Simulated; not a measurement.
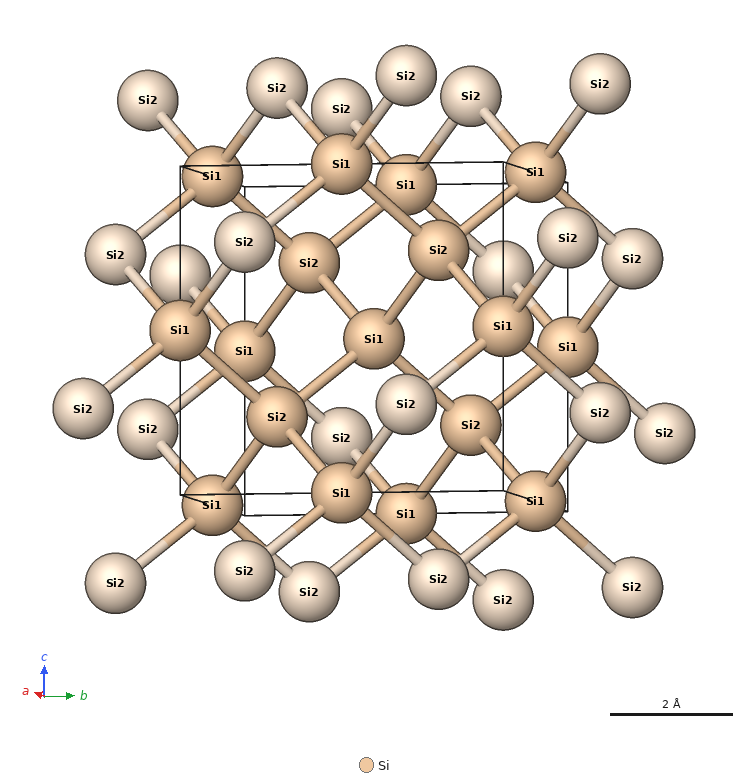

The structure (ball-and-stick view of the cell 4 times as large as that of the calculation, set on its symmetry axes, seen at an oblique angle; neighbours outside the cell are drawn fainter; atoms are numbered from 1 in the order of the input). Near neighbours in the crystal (not all of them lie inside the picture): Si has 4 Si at 2.35 Å.

# Si: single-point calculation

- system: Si (2 atoms in the cell)
- method: DFT r2SCAN, scalar-relativistic, plane waves, PAW, no spin polarisation

The structure derives from an entry of the Crystallography Open Database. Figures and captions count atoms from 1; the log counts them from 0 in places.

What the program printed:
```
Engine: dft, x86_64-unknown-linux-gnu
Pseudopotentials: kind: paw
Pseudopotential: Si, paw, valence charge 4, recommended cutoff 500 eV (meta_gga), Si.paw
Functional definition: r2SCAN
  parameter k0 = 0.174
  parameter k1 = 0.065
  parameter a1 = 4.9479
  exchange = r2scan_x(k0 = k0, k1 = k1, a1 = a1)
  correlation = r2scan_c
Crystal: 2 atoms, lattice volume = 40.047 Å³
Basis set: ecut = 500 eV, 965 PW (Γ), exchange–correlation on 120×120×120 points (64 copies of the dense FFT grid, shifted against one another)
Bands: 8, of which v1, the nominal top of the filled ones, is band 4 counted from 1 (3 counted from 0)
Symmetry: 48 space group operations
Space group: Fd-3m (ITA 227), of the structure as read, at distance tolerance 3.4e-5 Å
k-points: 72 of 1728
Non-local potential: Si, projectors of the file, l = 0: 2, l = 1: 2, l = 2: 2
PAW form: soft (Blöchl's): semilocal exchange-correlation on the pseudo side does not see the compensation charge
PAW frozen core: Si, regenerated for the run's functional (the file was generated under x = pbe(κ = 0.804, μ = 0.2195149727645171), c = pbe(β = 0.06672455060314922))
PAW one-centre angular grid: Si, 302 points (default); XC on 160 Gauss nodes
Initial density: superposition of atomic densities (neutral atoms: chi_scale 0, normalization atom), corrected by the library's trained network
Initial wavefunctions: pseudopotential atomic-orbital guess
Functional: x = r2scan, c = r2scan; τ floored in thin density (d = 2e-4 eV/Å³)
SCF iter   1: F=—  HF=-1278.117163 eV  |F-HF|=—  |Δ(HF+E_count)|=         —  Δρ=3.14e-3  dr2=2.96e-3  dr2_τ=1.25e-2  ethr=1.77e-3  ⟨swp⟩=6.1  Hψ=5334  notcnv=0
preconditioner: auto → none  [insulator: Δε(μ)=0.725 eV  Ē_g=10.079 eV  σ=0.050 eV  W_gap=1.00  n_scr=8 (ndim 8)  ℏωp=16.6 eV  f_vac=0.000  D(μ)=0.00/eV (n_scr^D=0)  ε∞_Penn≈3.7]
SCF iter   2: F=—  HF=-1278.132657 eV  |F-HF|=—  |Δ(HF+E_count)|=   1.55e-2  Δρ=1.84e-3  dr2=9.10e-4  dr2_τ=4.78e-6  ethr=3.71e-5  ⟨swp⟩=2.0  Hψ=1726  notcnv=0
SCF iter   3: F=—  HF=-1278.132618 eV  |F-HF|=—  |Δ(HF+E_count)|=   3.91e-5  Δρ=2.38e-4  dr2=1.41e-5  dr2_τ=5.92e-7  ethr=1.14e-5  ⟨swp⟩=2.0  Hψ=747  notcnv=0
SCF iter   4: F=—  HF=-1278.132624 eV  |F-HF|=—  |Δ(HF+E_count)|=   6.52e-6  Δρ=4.68e-5  dr2=3.21e-7  dr2_τ=5.05e-9  ethr=1.76e-7  ⟨swp⟩=2.1  Hψ=865  notcnv=0
iter 5 did not close the SCF: its close was put off for the readings that it lacked (scf_convergence_deferred on its scf_iter line)
SCF iter   5: F=-1278.132625 eV  HF=-1278.132625 eV  |F-HF|=1.68e-8  |Δ(HF+E_count)|=   6.81e-7  Δρ=1.06e-5  dr2=2.32e-8  dr2_τ=2.13e-10  ethr=4.01e-9  ⟨swp⟩=2.0  Hψ=864  notcnv=0
SCF iter   6: F=-1278.132625 eV  HF=-1278.132625 eV  |F-HF|=1.35e-10  |Δ(HF+E_count)|=   1.90e-8  Δρ=1.05e-6  dr2=2.26e-10  dr2_τ=1.17e-12  ethr=2.90e-10  ⟨swp⟩=5.4  Hψ=2934  notcnv=0
SCF 1 converged in 6 iterations: F = -1278.132625 eV  dr2 = 2.26e-10
  greatest PAW one-centre occupation: 0.644 electrons in one spin orbital (limit 2), on the Si atom at site 1 (counted from 0), in its partial waves of l = 0
SCF converged after 6 iterations
Free energy (F): -1278.132625 eV
Harris-Foulkes:  -1278.132625 eV  (|F-HF|=1.35e-10)
Internal energy: -1278.132625 eV  (E = F + TS)
E sigma→0 (E₀):  -1278.132625 eV
Fermi energy:    6.531231 eV
--- Per-component energies (eV) ---
  E_band       = 6.856993
  E_kinetic    = 81.051569
  E_local      = -53.348620  (includes V_loc(G=0)·N_el)
  E_nonlocal   = 50.100604
  E_hartree    = 14.901956
  E_xc         = -103.123570
  E_vxc        = -99.638513  (∫ρ·V_xc dr)
  E_paw        = -1039.039993  (= ΣΔE_a)
  E_vpaw       = -5.009042  (= ΣTr[D̂ρ^β])
  E_aug_tail   = 0.000008  (compensation charges beyond the density's cutoff)
  E_vtau       = 3.897063  (kinetic-family band-sum trace: ∫τ·v_τ [+ j·A + Jᵃ·Aᵃ] dr)
  E_ewald      = -228.521713
  E_core_change = -0.152866  (= ΣΔE_core)
  E_smearing   = -0.000000  (= −TS)
  E_closure    = 0.000000  (closes the sum)
  Σ components = -1278.132625   (vs F -1278.132625, Δ=0.00e0)
--- Forces (eV/Å), atoms counted from 1 ---
  atom   1  Si     0.00000000    -0.00000000     0.00000000
  atom   2  Si    -0.00000000    -0.00000000    -0.00000000
  max |Σ_I F_I| component: 2.08e-17 eV/Å
--- Stress (GPa, compression-positive) ---
        0.721788       0.000000      -0.000000
        0.000000       0.721788       0.000000
       -0.000000      -0.000000       0.721788
  P = ⅓ Tr σ = 0.7218 GPa (7.218 kbar)
--- Band table (eV; the first three rows and the last of 72) ---
  k-point 0: bands = ["-6.3819", "6.1534", "6.1534", "6.1534", "8.8959", "8.8959", "8.8959", "10.1305"]
  k-point 1: bands = ["-6.2861", "5.2797", "6.0011", "6.0011", "9.0076", "9.1202", "9.1202", "10.7517"]
  k-point 2: bands = ["-6.0017", "3.6970", "5.6755", "5.6755", "8.8134", "9.5835", "9.5835", "12.1906"]
  k-point 71: bands = ["-1.8407", "-1.8407", "2.1215", "2.1215", "10.7418", "10.7418", "11.5674", "11.5674"]
```

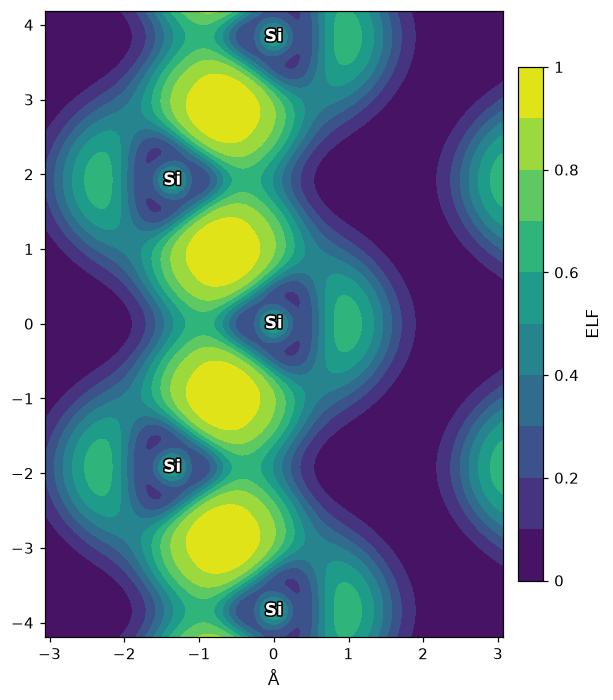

Electron localisation function on the (011) plane of the conventional cell. The section cuts through Si sites. Si–Si (2.35 Å): the ELF peaks at about 0.95 between the atoms, as expected for localised, shared-pair bonding. Core electrons are frozen (PAW), so the fields are smoothed inside the atomic spheres.

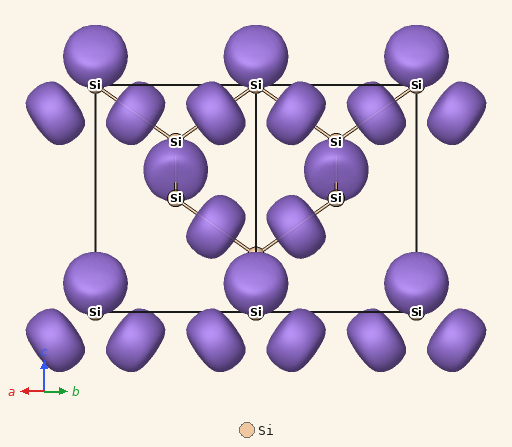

Isosurface of the ELF at 0.75 (purple), seen along [110]. Only the valence region is drawn (cores and ρ < 0.01 e/Å³ removed). Sticks mark near contacts. The outline is the cell set on symmetry axes. The ELF exceeds this value in 16 regions between bonded Si–Si atoms (shared pairs), counted in one cell of 8 atoms. Along the contacts the grid gives the following. Si–Si (2.35 Å): the ELF peaks at about 0.95 between the atoms, which marks localised, shared-pair bonding.

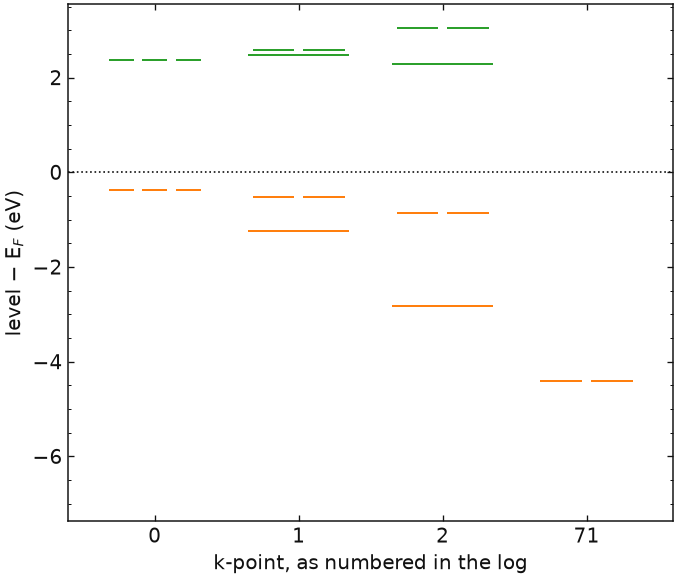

Kohn–Sham levels near the Fermi level (dotted) at the few k-points that the log prints; levels within 0.02 eV of each other stand side by side. Among these points the highest filled and lowest empty levels are 2.66 eV apart; the gap on the full mesh, 0.76 eV, has an edge at a point that isn't printed.

The run was set up as follows.

The input:
```yaml
crystal:
  lattice:
    - [0.0, 2.71547, 2.71547]
    - [2.71547, 0.0, 2.71547]
    - [2.71547, 2.71547, 0.0]
  atoms:
    - { symbol: Si, position: [0.5, 0.5, 0.5] }
    - { symbol: Si, position: [0.75, 0.75, 0.75] }
basis:
  ecutwfc: 500
kpoints:
  mp_grid: { grid: [12, 12, 12] }
hamiltonian:
  xc: r2scan
scf:
  occupations: { method: gaussian, width: 0.05 }
output:
  forces: true
  stress: true
  eigenvalues: true
  write_density: true
  write_potential: true
  elf: true
  volumetric_format: npy
```

Launched with:
```bash
dft run input.yaml --threads 1 --pin off --max-ram 2560MiB --backend cpu --events-out ev --progress --plain --runs-dir out
```

Key numbers:

```json
{"quantity": "outcome", "value": "converged"}
{"quantity": "space group (tolerance 0.01 Å)", "value": "Fd-3m (227)"}
{"quantity": "electrons treated", "value": "8"}
{"quantity": "free energy", "value": "−1278.1326 eV"}
{"quantity": "Fermi energy", "value": "6.531 eV"}
{"quantity": "gap on the k-point mesh", "value": "0.76 eV"}
{"quantity": "pressure", "value": "0.72 GPa"}
{"quantity": "largest force (length of the vector)", "value": "under 0.001 eV/Å"}
{"quantity": "hardware", "value": "1 thread of Intel Xeon (Sapphire Rapids), 176 GiB of memory available, shared host"}
{"quantity": "wall time", "value": "5.3 s"}
{"quantity": "peak memory", "value": "0.46 GiB"}
```
